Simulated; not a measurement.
# Quasiparticle gap of Sr2GaSbO6 (I4/m)

Aim: the quasiparticle gap of Sr2GaSbO6 (I4/m), starting from HSE06.

Calculated with the unnamed code; HSE06, then G0W0 on it, plane waves, PAW.

## Step 1: The structure

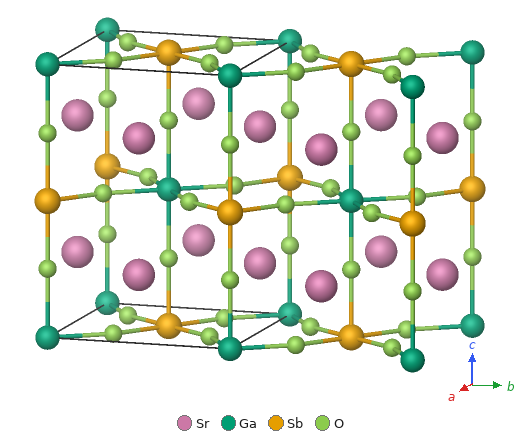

The starting structure, seen slightly off an axis (strontium pink, gallium teal, antimony orange, oxygen green). 1×2×1 cells are drawn. This picture shows the conventional cell, with its axes. Some periodic images of atoms are drawn too.

The cell and positions are those that the Materials Project relaxed with its own functionals (PBE, PBE+U or r2SCAN), kept fixed. Spin-orbit coupling is left out unless a step names it.

The logs state that the PAW files were generated under PBE.

## Step 2: The starting point: HSE06

HSE06 mixes in a quarter of exact exchange at short range.

This step: DFT, HSE06, plane waves, PAW; PAW set soft_1.

Contents of input.yaml:

```yaml
crystal:
  lattice:
    - [-2.797294, 2.797294, 4.052986]
    - [2.797294, -2.797294, 4.052986]
    - [2.797294, 2.797294, -4.052986]
  atoms:
    - { symbol: Sr, position: [0.75, 0.25, 0.5] }
    - { symbol: Sr, position: [0.25, 0.75, 0.5] }
    - { symbol: Ga, position: [0.0, 0.0, 0.0] }
    - { symbol: Sb, position: [0.5, 0.5, 0.0] }
    - { symbol: O, position: [0.791948, 0.708613, 0.500561] }
    - { symbol: O, position: [0.291387, 0.791948, 0.083335] }
    - { symbol: O, position: [0.708613, 0.208052, 0.916665] }
    - { symbol: O, position: [0.208052, 0.291387, 0.499439] }
    - { symbol: O, position: [0.747908, 0.747908, 0.0] }
    - { symbol: O, position: [0.252092, 0.252092, 0.0] }
kpoints:
  mp_grid: { grid: [4, 4, 4] }
  band_path:
    path:
      - [0.0, 0.0, 0.0]
      - [0.0, 0.0, 0.5]
      - [0.25, 0.25, 0.25]
      - [0.0, 0.5, 0.0]
      - [0.5, 0.5, -0.5]
      - [0.36908746, 0.63091254, -0.36908746]
      - [-0.36908746, 0.36908746, 0.36908746]
      - [-0.23817492, 0.23817492, 0.5]
      - [0.0, 0.0, 0.1666666667]
    npoints: 1
hamiltonian:
  xc: hse06
  pseudopotentials: { kind: paw, paw: { folder: soft_1 } }
scf:
  occupations: { method: fixed }
  n_extra_bands: 7
output:
  eigenvalues: true
  write_density: true
  write_potential: true
  elf: true
  volumetric_format: npy
```

Started as:

```sh
$ dft run input.yaml --threads 2 --pin off --max-ram 92160MiB --backend cuda --events-out ev --progress --plain --runs-dir out --devices 1 --max-vram 13GiB
```

Numbers of over 12 decimals in the logs are rounded to 6 here.

The log of the run:

```text
scf.n_extra_bands = 7 over 42 filled bands (N_el = 84.0): the run solves 49 bands
GPUs: using 1 of 1 available (devices: 1).
Engine: dft, x86_64-unknown-linux-gnu
Pseudopotentials: kind: paw
Pseudopotential: Sr, paw, valence charge 10, recommended cutoff 420 eV (normal), soft_1/Sr.paw
Pseudopotential: Ga, paw, valence charge 13, recommended cutoff 420 eV (normal), soft_1/Ga.paw
Pseudopotential: Sb, paw, valence charge 15, recommended cutoff 420 eV (normal), soft_1/Sb.paw
Pseudopotential: O, paw, valence charge 6, recommended cutoff 420 eV (normal), soft_1/O.paw
Functional definition: HSE06
  parameter a = 0.25
  parameter omega = 0.11/bohr
  exchange = pbe_x - a*pbe_x_sr(omega) + a*exact_x_sr(omega)
  correlation = pbe_c
davidson cushion auto → on  (no smearing: the cushion is to keep the highest requested band from converging to the state above it; pin scf.eigensolver.cushion to override)
device memory: the entry about to start is reckoned to put 1.9 GiB on a device that reports 45.7 GiB free (of which the cap on the GPU budget leaves the run 13.0 GiB)
GPU FFT provider: cuFFT
GPU libraries: cuBLAS 13.8.2, cuFFT 12.4.0, cuSOLVER 12.3.4
Crystal: 10 atoms, lattice volume = 126.856 Å³
Basis set: ecut = 420 eV, 2469 PW (Γ)
Bands: 49, of which v1, the nominal top of the filled ones, is band 42 counted from 1 (41 counted from 0)
Symmetry: 8 space group operations
Space group: I4/m (ITA 87), of the structure as read, at distance tolerance 5.0e-5 Å
k-points: 14 of 64
Non-local potential: Sr, projectors of the file, l = 0: 3, l = 1: 2, l = 2: 2
Non-local potential: Ga, projectors of the file, l = 0: 2, l = 1: 2, l = 2: 3, l = 3: 1
Non-local potential: Sb, projectors of the file, l = 0: 2, l = 1: 2, l = 2: 2, l = 3: 1
Non-local potential: O, projectors of the file, l = 0: 2, l = 1: 2, l = 2: 1
PAW form: soft (Blöchl's): semilocal exchange-correlation on the pseudo side does not see the compensation charge
PAW frozen core: Sr, regenerated for the run's functional, and the local potential with it (the file was generated under x = pbe(κ = 0.804, μ = 0.219515), c = pbe(β = 0.066725))
PAW frozen core: Ga, regenerated for the run's functional, and the local potential with it (the file was generated under x = pbe(κ = 0.804, μ = 0.219515), c = pbe(β = 0.066725))
PAW frozen core: Sb, regenerated for the run's functional, and the local potential with it (the file was generated under x = pbe(κ = 0.804, μ = 0.219515), c = pbe(β = 0.066725))
PAW frozen core: O, regenerated for the run's functional, and the local potential with it (the file was generated under x = pbe(κ = 0.804, μ = 0.219515), c = pbe(β = 0.066725))
PAW one-centre angular grid: Sr, 110 points (default); XC on 64 Gauss nodes
PAW one-centre angular grid: Ga, 590 points (default); XC on 64 Gauss nodes
PAW one-centre angular grid: Sb, 590 points (default); XC on 64 Gauss nodes
PAW one-centre angular grid: O, 110 points (default); XC on 96 Gauss nodes
Initial density: superposition of atomic densities (chi_scale 0.1, normalization cell, long waves kept (reshape's long-wave potential 0.00 eV rms))
Initial wavefunctions: pseudopotential atomic-orbital guess
GPU buffer pool allocated for 64000 grid points (all kernels)
GPU transforms: local potential and band sums: pruned to the plane-wave sphere, on 40×40×40
Functional: x = pbe(κ = 0.804, μ = 0.219515), c = pbe(β = 0.066725), warm-up for x = pbe(κ = 0.804, μ = 0.219515) + 0.25 (exact − pbe) at short range (hse, ω = 0.207870 Å⁻¹), c = pbe(β = 0.066725); HSE06 as pw.x's `hse` composes it (authors' and Libxc's form: `xc: wpbeh`)
SCF iter   1: F=—  HF=-20769.511370 eV  |F-HF|=—  |Δ(HF+E_count)|=         —  Δρ=7.25e-2  dr2=6.18e0  ethr=1.00e-1  ⟨swp⟩=7.8  Hψ=2244  notcnv=0
preconditioner: auto → none  [insulator: Δε(μ)=2.061 eV  Ē_g=17.244 eV  n_scr=26 (ndim 8)  ℏωp=29.5 eV  f_vac=0.000]
SCF iter   2: F=—  HF=-20767.722614 eV  |F-HF|=—  |Δ(HF+E_count)|=    1.79e0  Δρ=3.04e-2  dr2=7.08e-1  ethr=7.36e-3  ⟨swp⟩=5.7  Hψ=2057  notcnv=0  defer=3
SCF iter   3: F=—  HF=-20767.714988 eV  |F-HF|=—  |Δ(HF+E_count)|=   7.63e-3  Δρ=1.19e-2  dr2=2.10e-1  ethr=8.42e-4  ⟨swp⟩=4.5  Hψ=2148  notcnv=0  defer=3
iter 4 solved again at ethr=2.09e-5 eV; its pass at ethr=2.50e-4 eV (dr2=1.76e-2 eV) is discarded
SCF iter   4: F=—  HF=-20767.681643 eV  |F-HF|=—  |Δ(HF+E_count)|=   3.33e-2  Δρ=5.17e-3  dr2=1.82e-2  ethr=2.09e-5  ⟨swp⟩=3.7  Hψ=3499  notcnv=0  defer=3
SCF iter   5: F=—  HF=-20767.689061 eV  |F-HF|=—  |Δ(HF+E_count)|=   7.42e-3  Δρ=4.44e-3  dr2=2.29e-2  ethr=2.09e-5  ⟨swp⟩=4.2  Hψ=2016  notcnv=0  defer=1
SCF iter   6: F=—  HF=-20767.684857 eV  |F-HF|=—  |Δ(HF+E_count)|=   4.20e-3  Δρ=4.65e-4  dr2=1.91e-4  ethr=2.09e-5  ⟨swp⟩=3.6  Hψ=1771  notcnv=0  defer=1
SCF iter   7: F=-20767.685039 eV  HF=-20767.685027 eV  |F-HF|=1.13e-5  |Δ(HF+E_count)|=   1.70e-4  Δρ=2.34e-4  dr2=3.20e-5  ethr=2.27e-7  ⟨swp⟩=4.9  Hψ=2207  notcnv=0  defer=2
SCF 1 stopped early in 7 iterations: F = -20767.685039 eV  dr2 = 3.20e-5
  greatest PAW one-centre occupation: 0.998 electrons in one spin orbital (limit 2), on the Sb atom at site 3 (counted from 0), in its partial waves of l = 2
device memory: the entry about to start is reckoned to put 2.4 GiB on a device that reports 45.6 GiB free (of which the cap on the GPU budget leaves the run 13.0 GiB)
GPU FFT provider: cuFFT
GPU libraries: cuBLAS 13.8.2, cuFFT 12.4.0, cuSOLVER 12.3.4
Initial density: handed on by an earlier stage of this run
Initial wavefunctions: those handed on with the density
GPU buffer pool allocated for 64000 grid points (all kernels)
GPU transforms: local potential and band sums: pruned to the plane-wave sphere, on 40×40×40
Functional: x = pbe(κ = 0.804, μ = 0.219515) + 0.25 (exact − pbe) at short range (hse, ω = 0.207870 Å⁻¹), c = pbe(β = 0.066725); HSE06 as pw.x's `hse` composes it (authors' and Libxc's form: `xc: wpbeh`)
Exchange kernel: α = 0.2500, screened, ω = 0.2079 Å⁻¹, Wigner–Seitz truncation, v(0) = 1046.2288 eV·Å³, q-mesh 4×4×4, nearest image of the exchange supercell L = 22.38 Å, pair-density grid 24×24×24, without the augmentation charges, whose exchange is taken in its separable form by FFT convolution over the k-point mesh (sized by the pseudopotential files, 32×32×32 at the most), smooth part of the exact exchange by density-matrix convolution in up to 4.25 GiB of GPU memory as planned if the GPU has room (build and FFT work areas not counted)
Frozen-core exchange: fock
SCF iter   1: F=—  HF=-20776.590754 eV  |F-HF|=—  |Δ(HF+E_count)|=         —  Δρ=1.12e-2  dr2=1.04e-1  ethr=3.81e-7  ⟨swp⟩=9.0  Hψ=4292  notcnv=0
preconditioner: auto → none  [insulator: Δε(μ)=2.824 eV  Ē_g=17.778 eV  n_scr=26 (ndim 8)  ℏωp=27.6 eV  f_vac=0.000]
SCF iter   2: F=—  HF=-20776.552866 eV  |F-HF|=—  |Δ(HF+E_count)|=   3.79e-2  Δρ=4.45e-3  dr2=1.41e-2  ethr=3.81e-7  ⟨swp⟩=6.9  Hψ=3334  notcnv=0
SCF iter   3: F=—  HF=-20776.591864 eV  |F-HF|=—  |Δ(HF+E_count)|=   3.90e-2  Δρ=2.61e-3  dr2=6.41e-3  ethr=3.81e-7  ⟨swp⟩=5.7  Hψ=2986  notcnv=0
SCF iter   4: F=—  HF=-20776.590088 eV  |F-HF|=—  |Δ(HF+E_count)|=   1.78e-3  Δρ=5.64e-4  dr2=3.03e-4  ethr=3.81e-7  ⟨swp⟩=4.6  Hψ=2432  notcnv=0
SCF iter   5: F=—  HF=-20776.591184 eV  |F-HF|=—  |Δ(HF+E_count)|=   1.10e-3  Δρ=7.23e-4  dr2=5.82e-4  ethr=2.15e-7  ⟨swp⟩=4.6  Hψ=2311  notcnv=0
SCF iter   6: F=—  HF=-20776.591043 eV  |F-HF|=—  |Δ(HF+E_count)|=   1.41e-4  Δρ=2.44e-4  dr2=7.81e-5  ethr=2.15e-7  ⟨swp⟩=4.1  Hψ=2117  notcnv=0
SCF iter   7: F=-20776.591022 eV  HF=-20776.591024 eV  |F-HF|=2.16e-6  |Δ(HF+E_count)|=   1.88e-5  Δρ=4.36e-5  dr2=1.11e-5  ethr=8.29e-8  ⟨swp⟩=3.1  Hψ=1679  notcnv=0
SCF 2 stopped early in 7 iterations: F = -20776.591022 eV  dr2 = 1.11e-5
hybrid outer 1: dexx = +4.392e-2 eV, tail = 1.59e-4 eV
GPU FFT provider: cuFFT
GPU libraries: cuBLAS 13.8.2, cuFFT 12.4.0, cuSOLVER 12.3.4
GPU buffer pool allocated for 64000 grid points (all kernels)
GPU transforms: local potential and band sums: pruned to the plane-wave sphere, on 40×40×40
Exchange kernel: α = 0.2500, screened, ω = 0.2079 Å⁻¹, Wigner–Seitz truncation, v(0) = 1046.2288 eV·Å³, q-mesh 4×4×4, nearest image of the exchange supercell L = 22.38 Å, pair-density grid 24×24×24, without the augmentation charges, whose exchange is taken in its separable form by FFT convolution over the k-point mesh (sized by the pseudopotential files, 32×32×32 at the most), smooth part of the exact exchange by density-matrix convolution in up to 4.25 GiB of GPU memory as planned if the GPU has room (build and FFT work areas not counted)
Frozen-core exchange: fock
SCF iter   1: F=—  HF=-20776.590238 eV  |F-HF|=—  |Δ(HF+E_count)|=         —  Δρ=6.11e-5  dr2=4.78e-6  ethr=9.45e-7  ⟨swp⟩=3.5  Hψ=1632  notcnv=0
preconditioner: auto → none  [insulator: Δε(μ)=2.825 eV  Ē_g=17.720 eV  n_scr=26 (ndim 8)  ℏωp=27.6 eV  f_vac=0.002]
SCF iter   2: F=—  HF=-20776.590240 eV  |F-HF|=—  |Δ(HF+E_count)|=   1.74e-6  Δρ=3.06e-5  dr2=7.61e-7  ethr=4.00e-9  ⟨swp⟩=4.9  Hψ=2570  notcnv=0
SCF iter   3: F=-20776.590243 eV  HF=-20776.590243 eV  |F-HF|=7.44e-8  |Δ(HF+E_count)|=   2.67e-6  Δρ=1.04e-5  dr2=8.85e-8  ethr=5.20e-10  ⟨swp⟩=5.7  Hψ=2439  notcnv=0  defer=3
SCF 3 converged in 3 iterations: F = -20776.590243 eV  dr2 = 8.85e-8
hybrid outer 2: dexx = +2.416e-6 eV, tail = 2.96e-7 eV, Δε = 2.49e-3 eV (about 1.36e-4 eV left of the loop's levels)
the search or the solves at the SCF's close seem to have found levels that the self-consistency loop had missed (the run counts 1). By its estimate they hold under 1e-12 electrons; where the run keeps them, the occupations were computed again with them
device memory: the entry about to start is reckoned to put 1.0 GiB on a device that reports 50.7 GiB free (of which the cap on the GPU budget leaves the run 13.0 GiB)
NSCF: frozen V_eff on 9 k-points
hybrid SCF converged: 2 outer / 10 inner (+7 warm-up), last move |dexx| = 2.42e-6 eV, tail = 2.96e-7 eV
Stability not checked: this state was not tested for a lower state beside it, because the functional holds exact exchange (a hybrid, or Hartree-Fock), whose exchange loop this test does not read (fock_operator; see scf.lower_state_search)
Free energy (F): -20776.590242 eV
Frozen-core exchange: fock
Harris-Foulkes:  -20776.590242 eV  (|F-HF|=7.44e-8)
Internal energy: -20776.590242 eV  (E = F + TS)
E sigma→0 (E₀):  -20776.590242 eV
Fermi energy:    8.105098 eV
--- Per-component energies (eV) ---
  E_band       = -392.593345
  E_kinetic    = 1762.988073
  E_local      = -5857.715001  (includes V_loc(G=0)·N_el)
  E_nonlocal   = 1079.734095
  E_hartree    = 2475.429329
  E_xc         = -755.477576
  E_vxc        = -803.624110  (∫ρ·V_xc dr)
  E_exx        = -253.846243  (= α·E_x^exact, valence–valence)
  E_paw        = -12856.328559  (= ΣΔE_a)
  E_vpaw       = -1017.145068  (= ΣTr[D̂ρ^β])
  E_aug_tail   = 0.004424  (compensation charges beyond the density's cutoff)
  E_ewald      = -6370.612356
  E_core_change = -0.766428  (= ΣΔE_core)
  E_smearing   = -0.000000  (= −TS)
  E_closure    = -0.000000  (closes the sum)
  Σ components = -20776.590242   (vs F -20776.590242, Δ=-3.64e-12)
--- Band table (eV; the first three rows and the last of 14) ---
  k-point 0: bands = [... 38 lower, 7.5567, 7.5567, 8.1036, 8.1036, 10.9309, 15.4102, 15.6660, 15.8061, ... 3 higher]
  k-point 1: bands = [... 38 lower, 7.4137, 7.4683, 7.5406, 8.1051, 12.5054, 16.2636, 16.5376, 16.5595, ... 3 higher]
  k-point 2: bands = [... 38 lower, 7.0215, 7.0364, 7.4295, 8.0925, 14.4372, 17.2376, 17.4709, 17.6184, ... 3 higher]
  k-point 13: bands = [... 38 lower, 7.2977, 7.2977, 7.3252, 8.1051, 14.6252, 16.8768, 17.0040, 17.5597, ... 3 higher]
```

Elapsed: 43 s, on 1 × NVIDIA H100 80GB HBM3 (shared by 6 runs) with 2 threads of AMD EPYC 7R13 (Zen 3), shared host; peak memory 1.4 GiB; 60 s of CPU time.

The column dr2 measures how far the density is from self-consistency, as an energy; F and HF (Harris–Foulkes) agree once it is small.

Numbers from this step:

* gap: 2.824 eV
* valence top at: k = (0.000, 0.000, 0.167)
* conduction bottom at: Γ
* least direct gap: 2.827 eV
* exact-exchange fraction: 0.25

Over mesh and listed points the gap is 2.824 eV, from k = (0.000, 0.000, 0.167) to k = Γ. The least direct gap found is 2.827 eV, at k = Γ. On the 4×4×4 mesh alone the same run gives 2.826 eV, so that mesh misses an edge of HSE06: 2.826 − 2.824 = +0.002 eV.

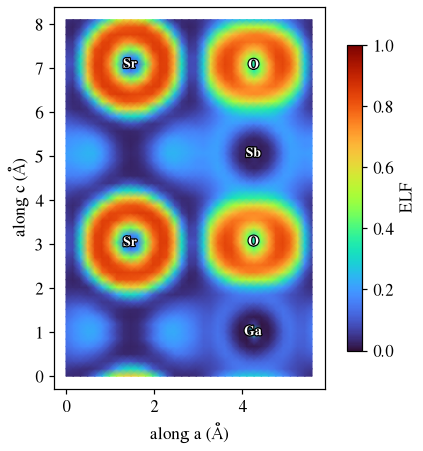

ELF in the ac plane of the conventional cell at fractional y = 0.000, with atoms of Sr and Ga and Sb and O within 0.2 Å of it. It is the smooth field of the valence electrons, not physical close to the nuclei. The map starts off the cell's origin, so that atoms lie inside it.

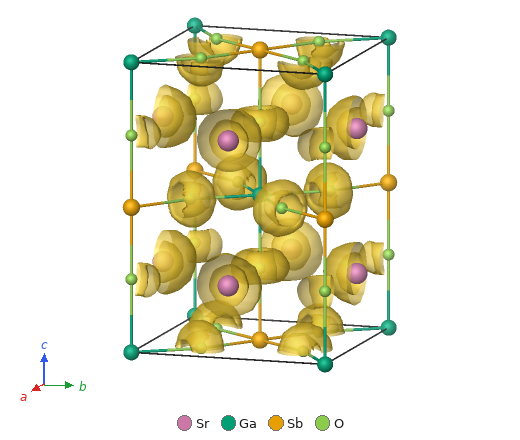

Surface of ELF = 0.79.

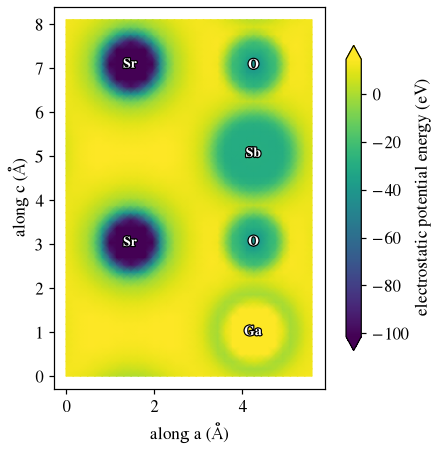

Electrostatic potential energy in the ac plane of the conventional cell at fractional y = 0.000, with atoms of Sr and Ga and Sb and O within 0.2 Å of it. With pseudopotentials it is smooth inside the atoms' cores, unlike the true potential. The map starts off the cell's origin, so that atoms lie inside it.

[end of part 1 of 2]

[Paths, hosts, dates, memory and timing lines, banners, echoed tables and standing remarks are left out of the program output.]

[Logs are printed without paths, hosts, clocks, repeated set-up lines and the standing remarks that a program may print on its own settings, such as how far it seeks lower states.]

[Runs of the session that timed out or met a known fault of the program may be left out.]

[Cells called generated may have been cut or substituted from an entry of the Crystallography Open Database or the Materials Project.]

[Hosts, paths, dates, database ids (printed as entryN), source tags and the programs' standing remarks are cut or masked in the printed files.]

[Where an RPA ε∞ is given, it is that of the G0W0 mesh and is not shown converged in it. Names of k-points follow the symmetry that the program found, which can be lower than the space group named. Band edges on a path are those of the sampled points; other points can move an edge, and change direct to indirect where valleys lie close.]

[Hybrid gaps are those of their k-mesh and are not shown converged in it.]
